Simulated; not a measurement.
# Zr2Ni: magnetic states

Aim, for Zr2Ni: make a base run at the listed cell, then find which magnetic order is lowest.

Computed with an electronic-structure code (DFT PBE, scalar-relativistic, plane waves, PAW for the base; runs at other levels say so in their headings and inputs, unless a step's input says otherwise).

### Step 1. Starting point

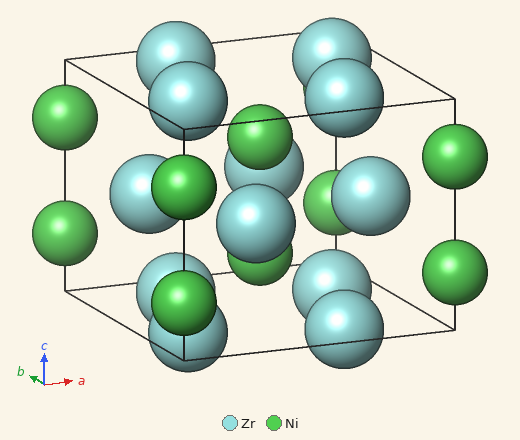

Start, viewed slightly off an axis; zirconium light teal, nickel green. Atoms on the faces are drawn again on the opposite ones. The cell drawn here is the conventional one.

Structure file:

```
CELL_PARAMETERS angstrom
-3.23850 3.23850 2.62050
3.23850 -3.23850 2.62050
3.23850 3.23850 -2.62050
ATOMIC_POSITIONS crystal
Zr 0.16290 0.66290 0.82580
Zr 0.66290 0.83710 0.50000
Zr 0.83710 0.33710 0.17420
Zr 0.33710 0.16290 0.50000
Ni 0.75000 0.75000 0.00000
Ni 0.25000 0.25000 0.00000
```

Source of the structure: the Crystallography Open Database. It is taken as it stands there.

### Step 2. Quick check of gap, pressure and forces

File input.yaml:

```yaml
crystal:
  lattice:
    - [-3.2385, 3.2385, 2.6205]
    - [3.2385, -3.2385, 2.6205]
    - [3.2385, 3.2385, -2.6205]
  atoms:
    - { symbol: Zr, position: [0.1629, 0.6629, 0.8258] }
    - { symbol: Zr, position: [0.6629, 0.8371, 0.5] }
    - { symbol: Zr, position: [0.8371, 0.3371, 0.1742] }
    - { symbol: Zr, position: [0.3371, 0.1629, 0.5] }
    - { symbol: Ni, position: [0.75, 0.75, 0.0], spin: 2.0 }
    - { symbol: Ni, position: [0.25, 0.25, 0.0], spin: 2.0 }
basis:
  ecutwfc: 420
kpoints:
  mp_grid: { grid: [4, 4, 4] }
hamiltonian:
  xc: pbe
scf:
  occupations: { method: gaussian, width: 0.1 }
output:
  forces: true
  stress: true
  eigenvalues: true
  populations: true
magnetization:
  spin_polarized: true
```

Command:

```
dft run input.yaml --threads 1 --pin off --max-ram 2560MiB --backend cpu --events-out ev --progress --plain --runs-dir out
```

What it wrote, shortened:

```text
Warning: RAYON_NUM_THREADS=1 ignored (pool sized by the plan → 1); use --threads N
[...]
Pseudopotentials: kind: paw
Pseudopotential: Zr, paw, valence charge 12, recommended cutoff 420 eV (normal), Zr.paw
Pseudopotential: Ni, paw, valence charge 18, recommended cutoff 420 eV (normal), Ni.paw
Functional definition: PBE
[...]
Crystal: 6 atoms, lattice volume = 109.934 Å³
Basis set: ecut = 420 eV, 2145 PW (Γ), exchange–correlation on 72×72×72 points (8 copies of the dense FFT grid, shifted against one another)
Bands: 53, of which v1, the nominal top of the filled ones, is band 42 counted from 1 (41 counted from 0)
Symmetry: 16 space group operations
Space group: I4/mcm (ITA 140), of the structure as read, at distance tolerance 4.8e-5 Å
Magnetic group: BNS 140.541 (UNI 1201), of the structure as read, at distance tolerance 4.8e-5 Å
k-points: 13 of 64
[...]
Starting moments: Σ|m| = 4 μB on 2 of 6 sites
[...]
SCF iter   1: F=—  HF=-28418.926751 eV  |F-HF|=—  |Δ(HF+E_count)|=         —  Δρ=1.51e-1 (↑1.51e-1 ↓4.12e-2)  dr2=1.28e1  dr2_m=8.91e0  M=0.747 μB ∫|m|=1.189 μB  β_m=0.30  ethr=3.10e-3  ⟨swp⟩=5.1  Hψ=4233  notcnv=0
[...]
spin=Collinear: Kerker preconditioning applied to the charge; magnetization (m = ρ↑ − ρ↓) channel mixes plain (no charge-response kernel on spin).
[...]
SCF iter  14: F=-28416.795240 eV  HF=-28416.795240 eV  |F-HF|=1.02e-8  |Δ(HF+E_count)|=   1.42e-9  Δρ=1.76e-6 (↑1.61e-6 ↓1.76e-6)  dr2=1.05e-8  dr2_m=2.19e-11  M=0.000 μB ∫|m|=0.000 μB  ethr=2.50e-12  ⟨swp⟩=6.8  Hψ=4270  notcnv=0
[...]
WARN: the starting moments were not kept: the SCF closed with an absolute magnetisation of 3.9e-5 μB, where they sum to 4 μB in size (2 sites). That is at most 0.1 of that sum. Measured as dr2_m measures the in/out step, that magnetisation stands 5.3e-11 eV from none, at or under the [...]
SCF converged after 14 iterations
Magnetization: 0.0000 μB (42.0000 up, 42.0000 down)
Absolute magnetization: 0.0000 μB (∫|ρ↑−ρ↓|, with the PAW one-centre terms)
Spin contamination: 0.0000 ħ² per cell (⟨S²⟩ above its minimum at these occupations)
Per-site moments (μB) at R_I (Å): [(4.194109966880825e-6, 1.1369759571221698), (4.194109967092964e-6, 1.1369759571221703), (4.1941099670687296e-6, 1.13697595712217), (4.1941099669995295e-6, 1.1369759571221703), (1.2938683984340895e-8, 1.08095625), (1.2938684117866962e-8, 1.08095625)]
Free energy (F): -28416.795240 eV
[...]
E sigma→0 (E₀):  -28416.776734 eV
Entropy (-TS):   -0.037012 eV (-6.169 meV/atom)
Fermi energy:    15.298202 eV
[...]
--- Forces (eV/Å), atoms counted from 1 ---
  atom   1  Zr     0.00330666     0.00330666     0.00000000
  atom   2  Zr    -0.00330666     0.00330666    -0.00000000
  atom   3  Zr    -0.00330666    -0.00330666     0.00000000
  atom   4  Zr     0.00330666    -0.00330666     0.00000000
  atom   5  Ni    -0.00000000     0.00000000     0.00000000
  atom   6  Ni     0.00000000    -0.00000000     0.00000000
[...]
--- Stress (GPa, compression-positive) ---
        1.053456       0.000000       0.000000
        0.000000       1.053456       0.000000
        0.000000       0.000000       0.906667
  P = ⅓ Tr σ = 1.0045 GPa (10.045 kbar)
--- Band table (eV; the first three rows and the last of 26) ---
[...]
--- Löwdin populations: 6 sites ---
  site symbol       q [e]    m [muB]
     0     Zr     11.9926     0.0000
     1     Zr     11.9926     0.0000
     2     Zr     11.9926     0.0000
     3     Zr     11.9926     0.0000
     4     Ni     17.7006     0.0000
     5     Ni     17.7006     0.0000
  spilling = 0.007480 (of n_electrons = 84.000000)
```

It took 18 s on 1 thread of Arm Neoverse V1, shared host; peak memory 0.48 GiB.

Site by site:

| atom | Löwdin electrons |
| --- | --- |
| Zr1 | 11.99 |
| Zr2 | 11.99 |
| Zr3 | 11.99 |
| Zr4 | 11.99 |
| Ni5 | 17.70 |
| Ni6 | 17.70 |

The Löwdin counts miss 0.63 of the 84 electrons, which the atomic orbitals do not span, so they are no charges.

From the probe: pressure 1.0 GPa, largest force 0.00 eV/Å, gap on this mesh none (metal). By this gap the next run takes a mesh of 10×10×10.

### Step 3. The base run, for reference

input.yaml, as its differences from that of step 2:

```diff
@@ -10,4 +10,4 @@
     - { symbol: Zr, position: [0.3371, 0.1629, 0.5] }
-    - { symbol: Ni, position: [0.75, 0.75, 0.0], spin: 2.0 }
-    - { symbol: Ni, position: [0.25, 0.25, 0.0], spin: 2.0 }
+    - { symbol: Ni, position: [0.75, 0.75, 0.0] }
+    - { symbol: Ni, position: [0.25, 0.25, 0.0] }
 basis:
@@ -15,3 +15,3 @@
 kpoints:
-  mp_grid: { grid: [4, 4, 4] }
+  mp_grid: { grid: [10, 10, 10] }
 hamiltonian:
@@ -25,3 +25,5 @@
   populations: true
-magnetization:
-  spin_polarized: true
+  write_density: true
+  write_potential: true
+  elf: true
+  volumetric_format: npy
```

Command:

```
dft run input.yaml --threads 1 --pin off --max-ram 2560MiB --backend cpu --events-out ev --progress --plain --runs-dir out
```

What it wrote, shortened:

```text
Warning: RAYON_NUM_THREADS=1 ignored (pool sized by the plan → 1); use --threads N
[...]
[... 4 set-up lines as earlier in the session ...]
[...]
Crystal: 6 atoms, lattice volume = 109.934 Å³
Basis set: ecut = 420 eV, 2145 PW (Γ), exchange–correlation on 72×72×72 points (8 copies of the dense FFT grid, shifted against one another)
Bands: 51, of which v1, the nominal top of the filled ones, is band 42 counted from 1 (41 counted from 0)
[... 2 set-up lines as earlier in the session ...]
k-points: 102 of 1000
[...]
SCF iter   1: F=—  HF=-28416.822462 eV  |F-HF|=—  |Δ(HF+E_count)|=         —  Δρ=4.54e-3  dr2=3.21e-2  ethr=1.77e-3  ⟨swp⟩=4.6  Hψ=16508  notcnv=0
[...]
Free energy (F): -28416.820000 eV
[...]
E sigma→0 (E₀):  -28416.804281 eV
Entropy (-TS):   -0.031438 eV (-5.240 meV/atom)
Fermi energy:    15.355654 eV
[...]
--- Forces (eV/Å), atoms counted from 1 ---
  atom   1  Zr     0.02482340     0.02482340     0.00000000
  atom   2  Zr    -0.02482340     0.02482340     0.00000000
  atom   3  Zr    -0.02482340    -0.02482340     0.00000000
  atom   4  Zr     0.02482340    -0.02482340     0.00000000
  atom   5  Ni     0.00000000    -0.00000000     0.00000000
  atom   6  Ni    -0.00000000     0.00000000     0.00000000
[...]
--- Stress (GPa, compression-positive) ---
        1.031488       0.000000       0.000000
        0.000000       1.031488      -0.000000
        0.000000      -0.000000       0.467323
  P = ⅓ Tr σ = 0.8434 GPa (8.434 kbar)
--- Band table (eV; the first three rows and the last of 102) ---
[...]
--- Löwdin populations: 6 sites ---
  site symbol       q [e]
     0     Zr     11.9921
     1     Zr     11.9921
     2     Zr     11.9921
     3     Zr     11.9921
     4     Ni     17.7024
     5     Ni     17.7024
  spilling = 0.007462 (of n_electrons = 84.000000)
```

Run time: 44 s. Hardware: 1 thread of Arm Neoverse V1, shared host; peak memory 0.64 GiB.

Per atom:

| atom | Löwdin electrons |
| --- | --- |
| Zr1 | 11.99 |
| Zr2 | 11.99 |
| Zr3 | 11.99 |
| Zr4 | 11.99 |
| Ni5 | 17.70 |
| Ni6 | 17.70 |

The Löwdin counts miss 0.63 of the 84 electrons, which the atomic orbitals do not span, so they are no charges.

Axes a, b and c in the maps are those of this run's conventional cell (a, b, c = 6.477, 6.477, 5.241 Å).

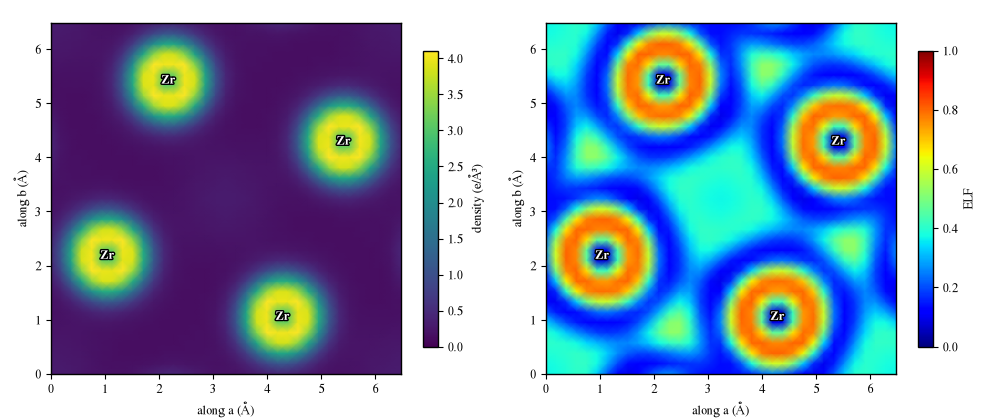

Density (left) and ELF (right) in a lattice plane of the grid's cell (edges 6.48 and 6.48 Å, at 0.000 of the third edge), which holds Zr. Only atoms in the plane are labelled. Both are smooth fields of the valence electrons: close to the nuclei they are not physical.

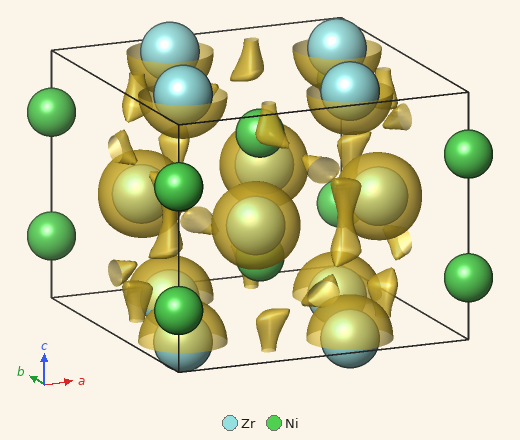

Surface of ELF = 0.51, drawn in one cell.

Outside the cores ELF peaks at 0.57 between the atoms, 1.9 Å from Zr.

Read-out: -4736.1340 eV/atom at zero smearing, pressure 0.84 GPa, largest force 0.035 eV/Å and no gap on the mesh.

### Step 4. Start: large parallel starting moments

input.yaml, as its differences from that of step 3:

```diff
@@ -10,4 +10,4 @@
     - { symbol: Zr, position: [0.3371, 0.1629, 0.5] }
-    - { symbol: Ni, position: [0.75, 0.75, 0.0] }
-    - { symbol: Ni, position: [0.25, 0.25, 0.0] }
+    - { symbol: Ni, position: [0.75, 0.75, 0.0], spin: 3.5 }
+    - { symbol: Ni, position: [0.25, 0.25, 0.0], spin: 3.5 }
 basis:
@@ -20,2 +20,3 @@
   occupations: { method: gaussian, width: 0.1 }
+  lower_state_search: "off"
 output:
@@ -25,5 +26,3 @@
   populations: true
-  write_density: true
-  write_potential: true
-  elf: true
-  volumetric_format: npy
+magnetization:
+  spin_polarized: true
```

Command:

```
dft run input.yaml --threads 1 --pin off --max-ram 2560MiB --backend cpu --events-out ev --progress --plain --runs-dir out
```

What it wrote, shortened:

```text
Warning: RAYON_NUM_THREADS=1 ignored (pool sized by the plan → 1); use --threads N
[...]
[... 4 set-up lines as earlier in the session ...]
[...]
Crystal: 6 atoms, lattice volume = 109.934 Å³
Basis set: ecut = 420 eV, 2145 PW (Γ), exchange–correlation on 72×72×72 points (8 copies of the dense FFT grid, shifted against one another)
Bands: 55, of which v1, the nominal top of the filled ones, is band 42 counted from 1 (41 counted from 0)
[... 2 set-up lines as earlier in the session ...]
Magnetic group: BNS 140.541 (UNI 1201), of the structure as read, at distance tolerance 4.8e-5 Å
k-points: 102 of 1000
[...]
Starting moments: Σ|m| = 7 μB on 2 of 6 sites
[...]
WARN: the starting moments were not kept: the SCF closed with an absolute magnetisation of 3.1e-5 μB, where they sum to 7 μB in size (2 sites). That is at most 0.1 of that sum. Measured as dr2_m measures the in/out step, that magnetisation stands 3.3e-11 eV from none, at or under the [...]
Free energy (F): -28416.820000 eV
[...]
E sigma→0 (E₀):  -28416.804281 eV
Entropy (-TS):   -0.031438 eV (-5.240 meV/atom)
Fermi energy:    15.355633 eV
[...]
--- Forces (eV/Å), atoms counted from 1 ---
  atom   1  Zr     0.02478186     0.02478186     0.00000000
  atom   2  Zr    -0.02478186     0.02478186     0.00000000
  atom   3  Zr    -0.02478186    -0.02478186     0.00000000
  atom   4  Zr     0.02478186    -0.02478186     0.00000000
  atom   5  Ni     0.00000000     0.00000000     0.00000000
  atom   6  Ni    -0.00000000     0.00000000     0.00000000
[...]
--- Stress (GPa, compression-positive) ---
        1.031723       0.000000      -0.000000
        0.000000       1.031723      -0.000000
        0.000000       0.000000       0.467521
  P = ⅓ Tr σ = 0.8437 GPa (8.437 kbar)
--- Band table (eV; the first three rows and the last of 204) ---
[...]
--- Löwdin populations: 6 sites ---
  site symbol       q [e]    m [muB]
     0     Zr     11.9921    -0.0000
     1     Zr     11.9921    -0.0000
     2     Zr     11.9921    -0.0000
     3     Zr     11.9921    -0.0000
     4     Ni     17.7025     0.0000
     5     Ni     17.7025     0.0000
  spilling = 0.007462 (of n_electrons = 84.000000)
```

Run time: 3.1 min. Hardware: 1 thread of Arm Neoverse V1, shared host; peak memory 0.97 GiB.

This run gives -4736.1340 eV/atom at zero smearing, pressure 0.84 GPa, largest force 0.035 eV/Å and no gap on the mesh. The moments have vanished. The log warns that the starting moments were lost.

(Part 1 of 2 ends here.)
